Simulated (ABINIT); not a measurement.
# Unstable phonons of CsPbBr₃

CsPbBr₃ (space group Pm3̄m, No. 221), with a = 5.781 Å. Frequencies computed with LDA in ABINIT from force constants that density-functional perturbation theory gave on 2 × 2 × 2 wavevectors, at the computed lattice constants.

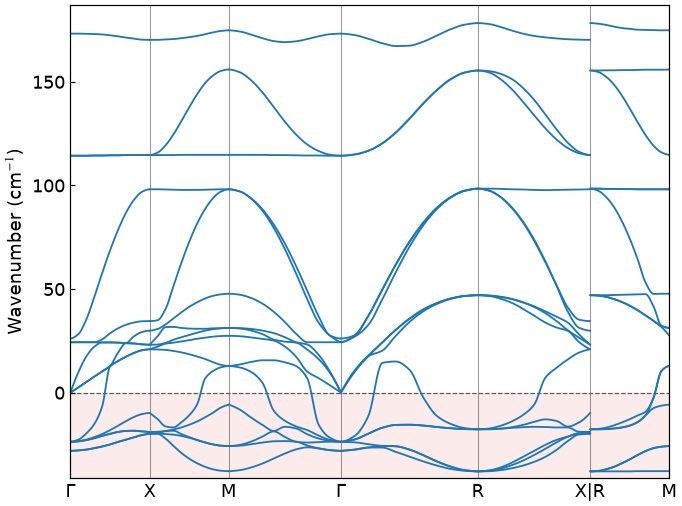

What lies below zero in the plot are imaginary frequencies. Six branches dip below zero; the softest mode has 38.0i cm⁻¹, at M and R. A static lattice of this kind isn't a minimum of the energy with LDA: displacing the atoms along the softest mode lowers it. Vibrations at finite temperature, which this calculation leaves out, can still hold such a structure together.

Measured cost of this study's runs, whether or not they are used above (ABINIT, LDA, CsPbBr3, 5 atoms, k-mesh 4×4×4, cutoff 24 Ha), on shared hosts:

| run | q-mesh | hardware | wall time |
| --- | --- | --- | --- |
| single point | – | 10 MPI ranks of Arm Neoverse V2 | 15 s |
| phonons by linear response | 2×2×2 | 16 MPI ranks of Arm Neoverse V2 | 10 min |
| phonon dispersion | 2×2×2 | 1 thread of Arm Neoverse V2 | 0.68 s |

Each time is that of one step. Some steps read the files of earlier runs, which need not all be listed here.
